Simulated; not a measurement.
## BSiNH$_{5}$F: molecular dynamics (part 1 of 2)

BSiNH$_{5}$F, SMILES NB(F)[SiH3], computed with RKS PBE-d4/def2-SVP.

The geometry comes from this level: PBE0-D4/def2-TZVP.

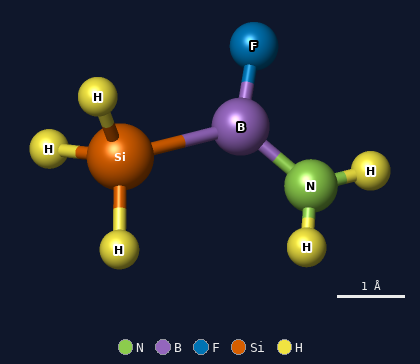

Fig. 1: The input geometry (ball-and-stick view, seen at a tilt). Bond lengths as drawn: B–F 1.34 Å, B–N 1.39 Å, B–Si 2.03 Å, H–N 1.00 to 1.01 Å and H–Si 1.49 Å.

### Key numbers

| quantity | value |
| --- | --- |
| outcome | finished |
| mean temperature over the second half | 332 K |
| trajectory | 50 steps, 25 fs |
| ensemble | nvt_nose_hoover |
| temperature in the input | 700 K |
| time step | 0.5 fs |
| potential energy (last step) | −12828.4018 eV |
| mean-field energy (last step) | −12828.2567 eV |
| dispersion energy (last step) | −0.1451 eV |
| SCF solution under orbital rotations (last step) | stable |
| largest force (length of the vector) (last step) | 1.777 eV/Å |
| dipole moment (last step) | 3.06 D |
| hardware | 2 threads of Arm Neoverse V2, 23 GiB of memory available, shared host |
| wall time | 50 s (CPU time 95 s) |
| peak memory | 0.11 GiB |

So short a trajectory is not equilibrated. The mean temperature stays far from the 700 K of the thermostat over the second half: the run isn't equilibrated.

### Input file
```yaml
crystal:
  periodic: [false, false, false]
  atoms:
    - {symbol: N, position_ang: [0.573750, 1.486291, -0.437476]}
    - {symbol: B, position_ang: [0.625213, 0.096376, -0.469445]}
    - {symbol: F, position_ang: [1.592837, -0.476349, -1.204614]}
    - {symbol: Si, position_ang: [-0.693105, -1.074014, 0.538471]}
    - {symbol: H, position_ang: [1.228100, 2.065449, -0.940358]}
    - {symbol: H, position_ang: [-0.115755, 1.994775, 0.086309]}
    - {symbol: H, position_ang: [-1.468532, -1.934978, -0.396991]}
    - {symbol: H, position_ang: [0.008292, -1.965654, 1.502935]}
    - {symbol: H, position_ang: [-1.662199, -0.238096, 1.304169]}
basis:
  gaussian: {orbitals: def2-SVP}
hamiltonian: {xc: {name: PBE}, dispersion: d4}
md: {timestep: 0.5 fs, n_steps: 50, ensemble: nvt_nose_hoover, temperature: 700, initial_velocities: maxwell_boltzmann, seed: 398}
```

Launched with:
```bash
dft run in.yaml --threads 2 --pin off --events-out ev --progress --plain --max-ram 4352MiB
```

### Output
```
Functional definition: PBE
  name "PBE"
  cite "Perdew, Burke & Ernzerhof, Phys. Rev. Lett. 77, 3865 (1996) doi:10.1103/PhysRevLett.77.3865"
  parent pbe
  parameter kappa = 0.804
  parameter beta = 0.06672455060314922
  exchange = pbe_x(kappa = kappa, mu = beta*pi^2/3)
  correlation = pbe_c(beta = beta)
960 factors; their error is unknown
mean field evaluation 1: about -12821.5396 eV, gradient 6.0e1 eV
mean field evaluation 2: about -12801.4433 eV, gradient 1.0e2 eV
mean field evaluation 4: about -12828.5732 eV, gradient 9.4e0 eV
mean field evaluation 8: about -12828.7158 eV, gradient 1.4e-1 eV
mean field evaluation 16: about -12828.6542 eV, gradient 8.1e-5 eV
mean field -12828.65419573 eV, -471.4443461191 hartree, gradient 1.4e-5 eV, S^2 0.000000; 0 other end points of the search recorded, 0 dependent functions left out
the calculation of the forces begins
reference -12828.65423046 eV, -471.4443473953 hartree; 20, 20 occupied and 65, 65 virtual orbitals, 960 factors
md step     0: t =     0.00 fs  T =   700.0 K  F+E_penalty+E_count = -12828.79957633 eV  E_kin = 0.633374 eV  conserved = -12828.16620233 eV  (27 SCF iters)
these checks for a lower state are left out or cut short: starts, cluster_reference, orbital_swaps, neighbouring_geometries, increment
960 factors; their error is unknown
mean field -12828.63837428 eV, -471.4437646914 hartree, gradient 1.4e-5 eV, S^2 0.000000; 0 other end points of the search recorded, 0 dependent functions left out
the calculation of the forces begins
reference -12828.63840888 eV, -471.4437659630 hartree; 20, 20 occupied and 65, 65 virtual orbitals, 960 factors
md step     1: t =     0.50 fs  T =   682.8 K  F+E_penalty+E_count = -12828.78373594 eV  E_kin = 0.617851 eV  conserved = -12828.16588476 eV  (28 SCF iters, 3 dispersion substeps)
[... from here on the SCF iterations and repeated set-up lines of each step are left out, up to the last step ...]
md step     2: t =     1.00 fs  T =   654.0 K  F+E_penalty+E_count = -12828.75717364 eV  E_kin = 0.591752 eV  conserved = -12828.16542286 eV  (28 SCF iters, 3 dispersion substeps)
md step     3: t =     1.50 fs  T =   621.2 K  F+E_penalty+E_count = -12828.72707575 eV  E_kin = 0.562059 eV  conserved = -12828.16502078 eV  (29 SCF iters, 3 dispersion substeps)
md step     4: t =     2.00 fs  T =   591.0 K  F+E_penalty+E_count = -12828.69963608 eV  E_kin = 0.534791 eV  conserved = -12828.16485476 eV  (29 SCF iters, 3 dispersion substeps)
md step     5: t =     2.50 fs  T =   566.4 K  F+E_penalty+E_count = -12828.67744069 eV  E_kin = 0.512511 eV  conserved = -12828.16494834 eV  (29 SCF iters, 3 dispersion substeps)
md step     6: t =     3.00 fs  T =   545.9 K  F+E_penalty+E_count = -12828.65910829 eV  E_kin = 0.493967 eV  conserved = -12828.16517360 eV  (29 SCF iters, 3 dispersion substeps)
md step     7: t =     3.50 fs  T =   525.9 K  F+E_penalty+E_count = -12828.64116958 eV  E_kin = 0.475853 eV  conserved = -12828.16536789 eV  (29 SCF iters, 3 dispersion substeps)
md step     8: t =     4.00 fs  T =   503.0 K  F+E_penalty+E_count = -12828.62052751 eV  E_kin = 0.455163 eV  conserved = -12828.16543950 eV  (29 SCF iters, 3 dispersion substeps)
md step     9: t =     4.50 fs  T =   476.0 K  F+E_penalty+E_count = -12828.59593283 eV  E_kin = 0.430652 eV  conserved = -12828.16538458 eV  (29 SCF iters, 3 dispersion substeps)
md step    10: t =     5.00 fs  T =   445.4 K  F+E_penalty+E_count = -12828.56811642 eV  E_kin = 0.403004 eV  conserved = -12828.16525034 eV  (29 SCF iters, 3 dispersion substeps)
md step    11: t =     5.50 fs  T =   413.5 K  F+E_penalty+E_count = -12828.53909196 eV  E_kin = 0.374174 eV  conserved = -12828.16509421 eV  (29 SCF iters, 3 dispersion substeps)
md step    12: t =     6.00 fs  T =   383.0 K  F+E_penalty+E_count = -12828.51125497 eV  E_kin = 0.346512 eV  conserved = -12828.16496239 eV  (29 SCF iters, 3 dispersion substeps)
md step    13: t =     6.50 fs  T =   355.9 K  F+E_penalty+E_count = -12828.48662288 eV  E_kin = 0.322003 eV  conserved = -12828.16488709 eV  (29 SCF iters, 3 dispersion substeps)
md step    14: t =     7.00 fs  T =   333.5 K  F+E_penalty+E_count = -12828.46629942 eV  E_kin = 0.301730 eV  conserved = -12828.16488875 eV  (30 SCF iters, 3 dispersion substeps)
md step    15: t =     7.50 fs  T =   315.6 K  F+E_penalty+E_count = -12828.45016453 eV  E_kin = 0.285569 eV  conserved = -12828.16497153 eV  (30 SCF iters, 3 dispersion substeps)
md step    16: t =     8.00 fs  T =   300.8 K  F+E_penalty+E_count = -12828.43685571 eV  E_kin = 0.272181 eV  conserved = -12828.16511202 eV  (30 SCF iters, 3 dispersion substeps)
md step    17: t =     8.50 fs  T =   286.7 K  F+E_penalty+E_count = -12828.42419877 eV  E_kin = 0.259455 eV  conserved = -12828.16524762 eV  (30 SCF iters, 3 dispersion substeps)
md step    18: t =     9.00 fs  T =   271.3 K  F+E_penalty+E_count = -12828.41022211 eV  E_kin = 0.245512 eV  conserved = -12828.16528468 eV  (28 SCF iters, 3 dispersion substeps)
md step    19: t =     9.50 fs  T =   254.3 K  F+E_penalty+E_count = -12828.39457750 eV  E_kin = 0.230079 eV  conserved = -12828.16514658 eV  (29 SCF iters, 3 dispersion substeps)
md step    20: t =    10.00 fs  T =   238.2 K  F+E_penalty+E_count = -12828.37961971 eV  E_kin = 0.215495 eV  conserved = -12828.16484871 eV  (30 SCF iters, 3 dispersion substeps)
md step    21: t =    10.50 fs  T =   228.0 K  F+E_penalty+E_count = -12828.37004819 eV  E_kin = 0.206313 eV  conserved = -12828.16453802 eV  (29 SCF iters, 3 dispersion substeps)
md step    22: t =    11.00 fs  T =   228.9 K  F+E_penalty+E_count = -12828.37062517 eV  E_kin = 0.207092 eV  conserved = -12828.16442132 eV  (29 SCF iters, 3 dispersion substeps)
md step    23: t =    11.50 fs  T =   242.6 K  F+E_penalty+E_count = -12828.38310611 eV  E_kin = 0.219485 eV  conserved = -12828.16460368 eV  (29 SCF iters, 3 dispersion substeps)
md step    24: t =    12.00 fs  T =   266.1 K  F+E_penalty+E_count = -12828.40468901 eV  E_kin = 0.240784 eV  conserved = -12828.16499721 eV  (29 SCF iters, 3 dispersion substeps)
md step    25: t =    12.50 fs  T =   293.0 K  F+E_penalty+E_count = -12828.42929734 eV  E_kin = 0.265121 eV  conserved = -12828.16539638 eV  (29 SCF iters, 3 dispersion substeps)
md step    26: t =    13.00 fs  T =   316.5 K  F+E_penalty+E_count = -12828.45063751 eV  E_kin = 0.286370 eV  conserved = -12828.16563544 eV  (29 SCF iters, 3 dispersion substeps)
md step    27: t =    13.50 fs  T =   332.2 K  F+E_penalty+E_count = -12828.46476188 eV  E_kin = 0.300621 eV  conserved = -12828.16567446 eV  (30 SCF iters, 3 dispersion substeps)
md step    28: t =    14.00 fs  T =   339.2 K  F+E_penalty+E_count = -12828.47081533 eV  E_kin = 0.306956 eV  conserved = -12828.16557208 eV  (30 SCF iters, 3 dispersion substeps)
md step    29: t =    14.50 fs  T =   339.0 K  F+E_penalty+E_count = -12828.47025794 eV  E_kin = 0.306749 eV  conserved = -12828.16541179 eV  (29 SCF iters, 3 dispersion substeps)
md step    30: t =    15.00 fs  T =   334.3 K  F+E_penalty+E_count = -12828.46559601 eV  E_kin = 0.302440 eV  conserved = -12828.16525477 eV  (30 SCF iters, 3 dispersion substeps)
md step    31: t =    15.50 fs  T =   327.8 K  F+E_penalty+E_count = -12828.45939037 eV  E_kin = 0.296561 eV  conserved = -12828.16512835 eV  (29 SCF iters, 3 dispersion substeps)
md step    32: t =    16.00 fs  T =   321.9 K  F+E_penalty+E_count = -12828.45375597 eV  E_kin = 0.291221 eV  conserved = -12828.16503893 eV  (30 SCF iters, 3 dispersion substeps)
md step    33: t =    16.50 fs  T =   318.2 K  F+E_penalty+E_count = -12828.45018232 eV  E_kin = 0.287902 eV  conserved = -12828.16499348 eV  (30 SCF iters, 3 dispersion substeps)
md step    34: t =    17.00 fs  T =   317.6 K  F+E_penalty+E_count = -12828.44940946 eV  E_kin = 0.287336 eV  conserved = -12828.16500290 eV  (30 SCF iters, 3 dispersion substeps)
md step    35: t =    17.50 fs  T =   319.8 K  F+E_penalty+E_count = -12828.45128119 eV  E_kin = 0.289363 eV  conserved = -12828.16507290 eV  (29 SCF iters, 3 dispersion substeps)
md step    36: t =    18.00 fs  T =   323.8 K  F+E_penalty+E_count = -12828.45473638 eV  E_kin = 0.292947 eV  conserved = -12828.16517969 eV  (29 SCF iters, 3 dispersion substeps)
md step    37: t =    18.50 fs  T =   327.8 K  F+E_penalty+E_count = -12828.45824952 eV  E_kin = 0.296627 eV  conserved = -12828.16525908 eV  (29 SCF iters, 3 dispersion substeps)
md step    38: t =    19.00 fs  T =   331.0 K  F+E_penalty+E_count = -12828.46081028 eV  E_kin = 0.299465 eV  conserved = -12828.16523933 eV  (28 SCF iters, 3 dispersion substeps)
md step    39: t =    19.50 fs  T =   333.8 K  F+E_penalty+E_count = -12828.46293227 eV  E_kin = 0.301984 eV  conserved = -12828.16510948 eV  (29 SCF iters, 3 dispersion substeps)
md step    40: t =    20.00 fs  T =   338.4 K  F+E_penalty+E_count = -12828.46669638 eV  E_kin = 0.306170 eV  conserved = -12828.16496643 eV  (29 SCF iters, 3 dispersion substeps)
md step    41: t =    20.50 fs  T =   347.0 K  F+E_penalty+E_count = -12828.47422649 eV  E_kin = 0.313995 eV  conserved = -12828.16496440 eV  (29 SCF iters, 3 dispersion substeps)
md step    42: t =    21.00 fs  T =   359.5 K  F+E_penalty+E_count = -12828.48541987 eV  E_kin = 0.325286 eV  conserved = -12828.16517696 eV  (29 SCF iters, 3 dispersion substeps)
md step    43: t =    21.50 fs  T =   372.2 K  F+E_penalty+E_count = -12828.49689990 eV  E_kin = 0.336759 eV  conserved = -12828.16551383 eV  (29 SCF iters, 3 dispersion substeps)
md step    44: t =    22.00 fs  T =   379.4 K  F+E_penalty+E_count = -12828.50337519 eV  E_kin = 0.343310 eV  conserved = -12828.16578461 eV  (30 SCF iters, 3 dispersion substeps)
md step    45: t =    22.50 fs  T =   376.6 K  F+E_penalty+E_count = -12828.50047941 eV  E_kin = 0.340712 eV  conserved = -12828.16584378 eV  (30 SCF iters, 3 dispersion substeps)
md step    46: t =    23.00 fs  T =   362.3 K  F+E_penalty+E_count = -12828.48701608 eV  E_kin = 0.327778 eV  conserved = -12828.16567217 eV  (30 SCF iters, 3 dispersion substeps)
md step    47: t =    23.50 fs  T =   339.1 K  F+E_penalty+E_count = -12828.46537284 eV  E_kin = 0.306803 eV  conserved = -12828.16535008 eV  (30 SCF iters, 3 dispersion substeps)
md step    48: t =    24.00 fs  T =   312.2 K  F+E_penalty+E_count = -12828.44037956 eV  E_kin = 0.282500 eV  conserved = -12828.16498987 eV  (30 SCF iters, 3 dispersion substeps)
md step    49: t =    24.50 fs  T =   287.7 K  F+E_penalty+E_count = -12828.41758823 eV  E_kin = 0.260325 eV  conserved = -12828.16468602 eV  (30 SCF iters, 3 dispersion substeps)
these checks for a lower state are left out or cut short: starts, cluster_reference, orbital_swaps, neighbouring_geometries, increment
960 factors; their error is unknown
mean field -12828.25668666 eV, -471.4297379302 hartree, gradient 2.0e-5 eV, S^2 0.000000; 0 other end points of the search recorded, 0 dependent functions left out
the calculation of the forces begins
reference -12828.25672209 eV, -471.4297392323 hartree; 20, 20 occupied and 65, 65 virtual orbitals, 960 factors
960 factors; their error is unknown
mean field evaluation 416: about -12828.3195 eV, gradient 1.3e-1 eV
mean field -12828.25668666 eV, -471.4297379302 hartree, gradient 2.0e-5 eV, S^2 0.000000; 1 other end points of the search recorded, 0 dependent functions left out
the calculation of the forces begins
reference -12828.25672209 eV, -471.4297392323 hartree; 20, 20 occupied and 65, 65 virtual orbitals, 960 factors
md step    50: t =    25.00 fs  T =   270.8 K  F+E_penalty+E_count = -12828.40176402 eV  E_kin = 0.244988 eV  conserved = -12828.16449676 eV  (28 SCF iters, 3 dispersion substeps)
```

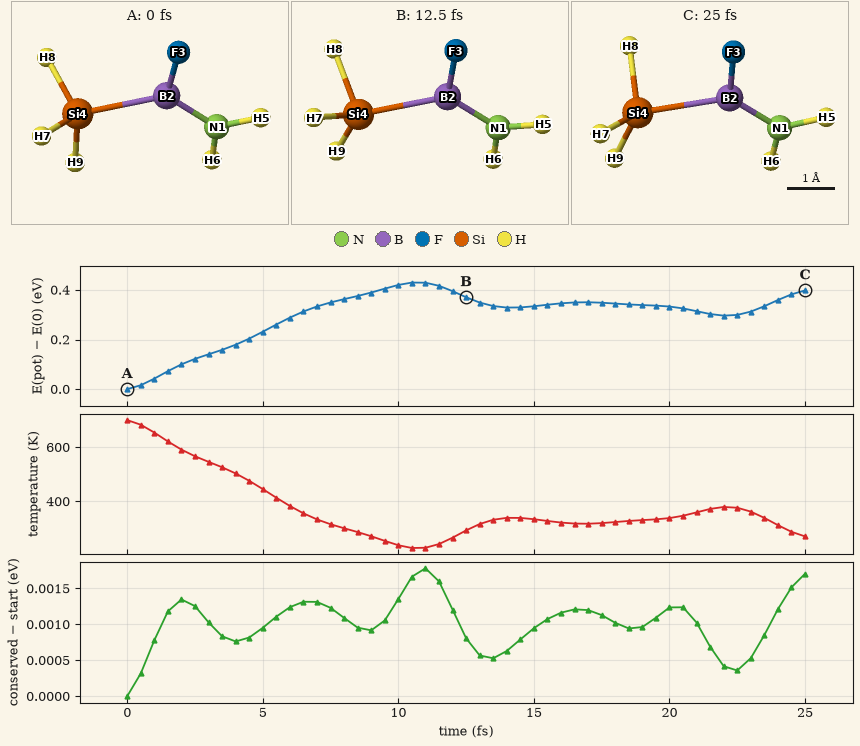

Fig. 2: Frames of the molecular dynamics (ball-and-stick, seen at a tilt) above the curves, on which the letters mark them. The trajectory kept here has 51 frames over 25 fs. The temperature starts at 700 K, ranges from 228 to 700 K and averages 332 K over the second half. The potential energy ends 0.398 eV above its first value. The conserved quantity stays within 0.0018 eV. After an unweighted best fit of the last frame on the first, the root-mean-square displacement is 0.22 Å, and H8 has moved furthest (0.43 Å).

```
Total energy: -12828.40179945 eV, -471.4350707268 hartree
Atom 0 at     0.590792     1.566146    -0.432942 Å, force     1.354776     0.515912    -1.028205 eV/Å
Atom 1 at     0.619287     0.170181    -0.511422 Å, force    -1.317271    -0.322074     0.793422 eV/Å
Atom 2 at     1.541461    -0.561458    -1.152400 Å, force     0.474752     0.325318    -0.413759 eV/Å
Atom 3 at    -0.678359    -1.081805     0.520797 Å, force    -0.036241    -0.388975    -0.704367 eV/Å
Atom 4 at     1.304780     2.174954    -0.940040 Å, force    -1.199677    -0.679604     0.927018 eV/Å
Atom 5 at    -0.144507     2.014117     0.117083 Å, force     0.231849     0.242619    -0.220822 eV/Å
Atom 6 at    -1.443411    -2.025428    -0.532145 Å, force     0.875694     0.484957     0.963142 eV/Å
Atom 7 at     0.465917    -1.692939     1.365959 Å, force    -0.761520    -0.336405    -0.190617 eV/Å
Atom 8 at    -1.808686    -0.629207     1.440701 Å, force     0.377639     0.158251    -0.125812 eV/Å
Dipole moment:     0.017387     0.637166    -0.015704 e Å
```

### Trajectory as extended XYZ (Å, eV, eV/Å), 22 of the 51 frames kept, from step=0 to step=50
```
9
Properties=species:S:1:pos:R:3:forces:R:3 step=0 time_fs=0.0 energy=-12828.79958 temperature=700.0
N     0.5737    1.4863   -0.4375   -0.0648  -0.1926   0.0515
B     0.6252    0.0964   -0.4694   -0.1744  -0.2379   0.1329
F     1.5928   -0.4763   -1.2046    0.3684  -0.2602  -0.2803
Si   -0.6931   -1.0740    0.5385    0.1761   0.2056  -0.1335
H     1.2281    2.0654   -0.9404    0.4398   0.3802  -0.3375
H    -0.1158    1.9948    0.0863   -0.4644   0.3630   0.3531
H    -1.4685   -1.9350   -0.3970   -0.1816  -0.2044  -0.1879
H     0.0083   -1.9657    1.5029    0.1344  -0.2100   0.2188
H    -1.6622   -0.2381    1.3042   -0.2336   0.1564   0.1829
9
Properties=species:S:1:pos:R:3:forces:R:3 step=2 time_fs=1.0 energy=-12828.75717 temperature=654.0
N     0.5755    1.4934   -0.4376   -0.8948  -0.8886   0.7019
B     0.6201    0.0996   -0.4663    0.1460  -0.2084  -0.1204
F     1.5950   -0.4831   -1.2050    0.0357  -0.0696  -0.0488
Si   -0.6944   -1.0713    0.5354    0.2769   0.5713   0.3180
H     1.2130    2.0553   -0.9451    0.9847   0.9781  -0.7542
H    -0.1235    1.9824    0.1054   -0.1796   0.3069   0.1196
H    -1.4168   -1.9623   -0.3654   -0.5526  -0.4626  -0.5963
H     0.0124   -1.9708    1.4724    0.2938  -0.2782   0.3888
H    -1.6694   -0.2647    1.3493   -0.1100   0.0511  -0.0087
```
